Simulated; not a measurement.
# C₂H₅B₂N: a spread of methods and bases, part 2 of 2

Gaussian basis; the settings change from run to run.

## Step 7: SPW92/aug-cc-pVDZ

This run has density fitting with cc-pVTZ-jkfit, a grid of angular degree 47, high accuracy, the search for lower states set to full.

Input file in.yaml:

```yaml
crystal:
  periodic: [false, false, false]
  atoms:
    - {symbol: B, position_ang: [-1.324264, 0.605873, -1.045033]}
    - {symbol: B, position_ang: [-0.381564, -0.048653, 0.142849]}
    - {symbol: C, position_ang: [0.203346, -1.429248, 0.379304]}
    - {symbol: N, position_ang: [1.368120, -0.845000, 0.324916]}
    - {symbol: C, position_ang: [0.967578, 0.511711, 0.782893]}
    - {symbol: H, position_ang: [-2.451031, 0.960737, -0.840700]}
    - {symbol: H, position_ang: [-0.894732, 0.793446, -2.148352]}
    - {symbol: H, position_ang: [0.072218, -2.493116, 0.206174]}
    - {symbol: H, position_ang: [0.990213, 0.565096, 1.867603]}
    - {symbol: H, position_ang: [1.533216, 1.328054, 0.333346]}
basis:
  gaussian: {orbitals: aug-cc-pVDZ, fitting: {mean_field: cc-pVTZ-jkfit}, final_grid: {core_spheres: 20, valence_spheres: 16, degree: 47}}
hamiltonian: {xc: {name: SPW92}}
accuracy: high
scf: {lower_state_search: full}
output: {forces: true}
```

Command:

```
$ dft run in.yaml --threads 2 --pin off --events-out ev --progress --plain --max-ram 4352MiB
```

What it wrote:

```text
Functional definition: SPW92
  name "SPW92"
  cite "Dirac, Proc. Camb. Phil. Soc. 26, 376 (1930) doi:10.1017/S0305004100016108"
  cite "Slater, Phys. Rev. 81, 385 (1951) doi:10.1103/PhysRev.81.385"
  cite "Perdew & Wang, Phys. Rev. B 45, 13244 (1992) doi:10.1103/PhysRevB.45.13244"
  exchange = slater_x
  correlation = pw_c
545 factors; integrals over basis functions are off by at most 1.8e-1 eV
mean field evaluation 1: about -4935.3938 eV, gradient 6.5e1 eV
mean field evaluation 2: about -4935.3931 eV, gradient 6.5e1 eV
mean field evaluation 4: about -4942.0521 eV, gradient 4.3e1 eV
mean field evaluation 8: about -4947.4187 eV, gradient 7.6e-1 eV
mean field evaluation 16: about -4947.4205 eV, gradient 1.2e-4 eV
mean field -4947.42050998 eV, -181.8143502598 hartree, gradient 5.8e-8 eV, S^2 0.000000; 1 other end points of the search recorded, 0 dependent functions left out
the calculation of the forces begins
reference -4947.42052417 eV, -181.8143507811 hartree; 17, 17 occupied and 143, 143 virtual orbitals, 545 factors
Total energy: -4947.42052417 eV, -181.8143507811 hartree
Atom 0 at    -1.324264     0.605873    -1.045033 Å, force     0.460114    -0.291450     0.459138 eV/Å
Atom 1 at    -0.381564    -0.048653     0.142849 Å, force    -0.385330     0.123003    -0.077011 eV/Å
Atom 2 at     0.203346    -1.429248     0.379304 Å, force    -0.525360     0.086023     0.084791 eV/Å
Atom 3 at     1.368120    -0.845000     0.324916 Å, force     0.612753     0.430266     0.010142 eV/Å
Atom 4 at     0.967578     0.511711     0.782893 Å, force    -0.073961    -0.378561    -0.378901 eV/Å
Atom 5 at    -2.451031     0.960737    -0.840700 Å, force    -0.412130     0.128363     0.093010 eV/Å
Atom 6 at    -0.894732     0.793446    -2.148352 Å, force     0.158313     0.077412    -0.423593 eV/Å
Atom 7 at     0.072218    -2.493116     0.206174 Å, force    -0.088647    -0.604616    -0.093040 eV/Å
Atom 8 at     0.990213     0.565096     1.867603 Å, force    -0.038680    -0.001214     0.570257 eV/Å
Atom 9 at     1.533216     1.328054     0.333346 Å, force     0.292928     0.430773    -0.244792 eV/Å
Dipole moment:    -0.159193     0.006889     0.143049 e Å
```

It took 3.3 s on 2 threads of Arm Neoverse V1, shared host.

Largest force 0.749 eV/Å, dipole 1.03 D.

## Step 8: wB97/def2-mTZVP

Changes to in.yaml since step 7:

```diff
@@ -14,6 +14,3 @@
 basis:
-  gaussian: {orbitals: aug-cc-pVDZ, fitting: {mean_field: cc-pVTZ-jkfit}, final_grid: {core_spheres: 20, valence_spheres: 16, degree: 47}}
-hamiltonian: {xc: {name: SPW92}}
-accuracy: high
-scf: {lower_state_search: full}
-output: {forces: true}
+  gaussian: {orbitals: def2-mTZVP}
+hamiltonian: {xc: {name: wB97}}
```

Launched as before.

What it wrote:

```text
Functional definition: wB97
  name "wB97"
  cite "Chai & Head-Gordon, J. Chem. Phys. 128, 084106 (2008) doi:10.1063/1.2834918"
  cite "Becke, J. Chem. Phys. 107, 8554 (1997) doi:10.1063/1.475007"
  parameter omega = 0.4/bohr
  parameter cx1 = 1.13116
  parameter cx2 = -2.74915
  parameter cx3 = 12.0900
  parameter cx4 = -5.71642
  parameter css1 = -2.55352
  parameter css2 = 11.8926
  parameter css3 = -26.9452
  parameter css4 = 17.0927
  parameter cos1 = 3.99051
  parameter cos2 = -17.0066
  parameter cos3 = 1.07292
  parameter cos4 = 8.88211
  # The coefficients of nought are those of the uniform gas.
  exchange = spin_sum(e_x_unif_sr(omega)*poly(b97_u_x, 1, cx1, cx2, cx3, cx4)) + exact_x_lr(omega)
  correlation = spin_sum(e_c_pw_same_spin*poly(b97_u_same, 1, css1, css2, css3, css4))
      + integral(e_c_pw_opposite_spin*poly(b97_u_opposite, 1, cos1, cos2, cos3, cos4))
1074 factors; their error is unknown
363 factors; integrals over basis functions are off by at most 1.5e-5 eV
mean field evaluation 1: about -4992.5383 eV, gradient 3.3e1 eV
mean field evaluation 2: about -4993.8078 eV, gradient 2.7e1 eV
mean field evaluation 4: about -4995.3482 eV, gradient 2.4e0 eV
mean field evaluation 8: about -4995.3672 eV, gradient 1.0e-1 eV
mean field evaluation 16: about -4995.3143 eV, gradient 3.1e-4 eV
mean field -4995.31427467 eV, -183.5744136484 hartree, gradient 4.3e-5 eV, S^2 0.000000; 0 other end points of the search recorded, 0 dependent functions left out
reference -4995.31426290 eV, -183.5744132159 hartree; 17, 17 occupied and 93, 93 virtual orbitals, 1074 factors
Total energy: -4995.31426290 eV, -183.5744132159 hartree
```

It took 4.2 s on 2 threads of Arm Neoverse V1, shared host.

## Step 9: wB97X-V/cc-pVDZ

Changes to in.yaml since step 8:

```diff
@@ -14,3 +14,4 @@
 basis:
-  gaussian: {orbitals: def2-mTZVP}
-hamiltonian: {xc: {name: wB97}}
+  gaussian: {orbitals: cc-pVDZ}
+hamiltonian: {xc: {name: wB97X-V}}
+output: {forces: true}
```

The command is unchanged.

What it wrote:

```text
Functional definition: wB97X-V
  name "wB97X-V"
  cite "Mardirossian & Head-Gordon, Phys. Chem. Chem. Phys. 16, 9904 (2014) doi:10.1039/C3CP54374A"
  cite "Becke, J. Chem. Phys. 107, 8554 (1997) doi:10.1063/1.475007"
  cite "Vydrov & Van Voorhis, J. Chem. Phys. 133, 244103 (2010) doi:10.1063/1.3521275"
  parameter omega = 0.3/bohr
  parameter cx = 0.167
  parameter cx1 = 0.603
  parameter cx2 = 1.194
  parameter css0 = 0.556
  parameter css1 = -0.257
  parameter cos0 = 1.219
  parameter cos1 = -1.850
  parameter b = 6.0
  parameter c = 0.01
  exchange = spin_sum(e_x_unif_sr(omega)*poly(b97_u_x, 1 - cx, cx1, cx2)) + cx*exact_x_sr(omega) + exact_x_lr(omega)
  correlation = spin_sum(e_c_pw_same_spin*poly(b97_u_same, css0, css1))
      + integral(e_c_pw_opposite_spin*poly(b97_u_opposite, cos0, cos1)) + vv10(b, c)
878 factors; integrals over basis functions are off by at most 1.2e-3 eV
300 factors; integrals over basis functions are off by at most 1.2e-5 eV
mean field evaluation 1: about -4991.8203 eV, gradient 2.6e1 eV
mean field evaluation 2: about -4992.7409 eV, gradient 2.1e1 eV
mean field evaluation 4: about -4993.7085 eV, gradient 2.1e0 eV
mean field evaluation 8: about -4993.8877 eV, gradient 9.8e-2 eV
mean field evaluation 16: about -4993.8878 eV, gradient 3.1e-4 eV
mean field -4993.88776060 eV, -183.5219902235 hartree, gradient 4.0e-5 eV, S^2 0.000000; 0 other end points of the search recorded, 0 dependent functions left out
the calculation of the forces begins
reference -4993.88775891 eV, -183.5219901612 hartree; 17, 17 occupied and 78, 78 virtual orbitals, 878 factors
Total energy: -4993.88775891 eV, -183.5219901612 hartree
Atom 0 at    -1.324264     0.605873    -1.045033 Å, force    -0.100922     0.036145    -0.020029 eV/Å
Atom 1 at    -0.381564    -0.048653     0.142849 Å, force    -0.072209     0.146837     0.069243 eV/Å
Atom 2 at     0.203346    -1.429248     0.379304 Å, force    -0.287237    -0.077515     0.190982 eV/Å
Atom 3 at     1.368120    -0.845000     0.324916 Å, force     0.665612    -0.118962    -0.096314 eV/Å
Atom 4 at     0.967578     0.511711     0.782893 Å, force    -0.230041    -0.017934    -0.036571 eV/Å
Atom 5 at    -2.451031     0.960737    -0.840700 Å, force    -0.287556     0.090371     0.044939 eV/Å
Atom 6 at    -0.894732     0.793446    -2.148352 Å, force     0.120372     0.033416    -0.276939 eV/Å
Atom 7 at     0.072218    -2.493116     0.206174 Å, force    -0.029811    -0.366148    -0.074620 eV/Å
Atom 8 at     0.990213     0.565096     1.867603 Å, force     0.028831     0.006109     0.353736 eV/Å
Atom 9 at     1.533216     1.328054     0.333346 Å, force     0.192960     0.267682    -0.154427 eV/Å
Dipole moment:    -0.165068    -0.006067     0.133161 e Å
```

It took 7.5 s on 2 threads of Arm Neoverse V1, shared host.

Largest force 0.683 eV/Å, dipole 1.02 D.

## Step 10: LC-wPBE/cc-pVTZ-DK

This run has multiplicity 3, the search for lower states set to full.

Changes to in.yaml since step 9:

```diff
@@ -14,4 +14,5 @@
 basis:
-  gaussian: {orbitals: cc-pVDZ}
-hamiltonian: {xc: {name: wB97X-V}}
-output: {forces: true}
+  gaussian: {orbitals: cc-pVTZ-DK}
+magnetization: {spin_polarized: true, initial_magnetization: 2}
+hamiltonian: {xc: {name: LC-wPBE}}
+scf: {lower_state_search: full}
```

Launched as before.

What it wrote:

```text
Functional definition: LC-wPBE
  name "LC-wPBE"
  cite "Vydrov & Scuseria, J. Chem. Phys. 125, 234109 (2006) doi:10.1063/1.2409292"
  cite "Heyd & Scuseria, J. Chem. Phys. 120, 7274 (2004) doi:10.1063/1.1668634"
  cite "Ernzerhof & Perdew, J. Chem. Phys. 109, 3313 (1998) doi:10.1063/1.476928"
  cite "Perdew, Burke & Ernzerhof, Phys. Rev. Lett. 77, 3865 (1996) doi:10.1103/PhysRevLett.77.3865"
  parent pbe
  parameter omega = 0.4/bohr
  exchange = pbe_x_sr(omega) + exact_x_lr(omega)
  correlation = pbe_c
1234 factors; their error is unknown
393 factors; integrals over basis functions are off by at most 2.7e-5 eV
mean field evaluation 1: about -4988.2127 eV, gradient 2.5e1 eV
mean field evaluation 2: about -4988.6782 eV, gradient 2.5e1 eV
mean field evaluation 4: about -4991.6492 eV, gradient 2.8e0 eV
mean field evaluation 8: about -4991.8240 eV, gradient 3.1e-1 eV
mean field evaluation 16: about -4991.8042 eV, gradient 1.5e-2 eV
mean field evaluation 32: about -4988.1794 eV, gradient 2.6e1 eV
mean field evaluation 64: about -4991.8041 eV, gradient 5.3e-2 eV
mean field evaluation 96: about -4991.1589 eV, gradient 2.3e-1 eV
mean field evaluation 128: about -4991.8042 eV, gradient 6.1e-3 eV
mean field evaluation 160: about -4991.8042 eV, gradient 1.8e-2 eV
mean field -4991.80419970 eV, -183.4454207726 hartree, gradient 6.1e-5 eV, S^2 2.009883; 6 other end points of the search recorded, 0 dependent functions left out
reference -4991.80419971 eV, -183.4454207729 hartree; 18, 16 occupied and 202, 204 virtual orbitals, 1234 factors
Total energy: -4991.80419971 eV, -183.4454207729 hartree
Relativity: scalar
```

Wall time 29 s (2 threads of Arm Neoverse V1, shared host); peak memory 0.69 GiB.

⟨S²⟩ 2.010.

## Step 11: The runs in one table

| level | charge | multiplicity | geometry | functions | energy (eV) | time |
| --- | --- | --- | --- | --- | --- | --- |
| BHLYP/6-31G* | 1 | 2 | relaxed, point charge | 85 | -4980.606 | 6.5 s |
| PBE/cc-pVTZ-DK | 0 | 1 | relaxed | 220 | -4991.850 | 3 s |
| B3LYP/aug-cc-pVDZ | 0 | 1 | relaxed | 160 | -4996.054 | 7.5 s |
| B3LYP5/def2-TZVP | 0 | 1 | relaxed, point charge | 185 | -4993.827 | 4.5 s |
| rPW86-PBE/def2-SVP | 0 | 1 | relaxed | 95 | -5002.889 | 3.3 s |
| SPW92/aug-cc-pVDZ | 0 | 1 | relaxed | 160 | -4947.421 | 3.3 s |
| wB97/def2-mTZVP | 0 | 1 | relaxed | 110 | -4995.314 | 4.2 s |
| wB97X-V/cc-pVDZ | 0 | 1 | relaxed | 95 | -4993.888 | 7.5 s |
| LC-wPBE/cc-pVTZ-DK | 0 | 3 | relaxed | 220 | -4991.804 | 29 s |

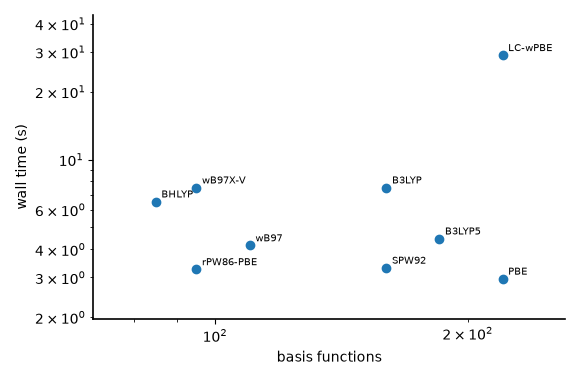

Wall time against the number of basis functions (shared host).

## Step 12: What came out

What follows sums up all 2 parts.

| quantity | value |
| --- | --- |
| runs | 9 |
| quickest | PBE/cc-pVTZ-DK, 3 s |
| slowest | LC-wPBE/cc-pVTZ-DK, 29 s |
| spread of total energies, same state and geometry | 55.5 eV |
| dipole, same state and geometry | 1.02 to 1.03 D |

What this shows: LC-wPBE/cc-pVTZ-DK took 10 times as long as PBE/cc-pVTZ-DK. The jobs differ in tasks and options as well as level. Total energies at one charge and spin differ by 55 eV between levels, so only differences within one level mean anything. At the PBE0-D4/def2-TZVP geometry and in the same state, runs without warnings or point charges leave forces up to 0.75 eV/Å (SPW92/aug-cc-pVDZ).
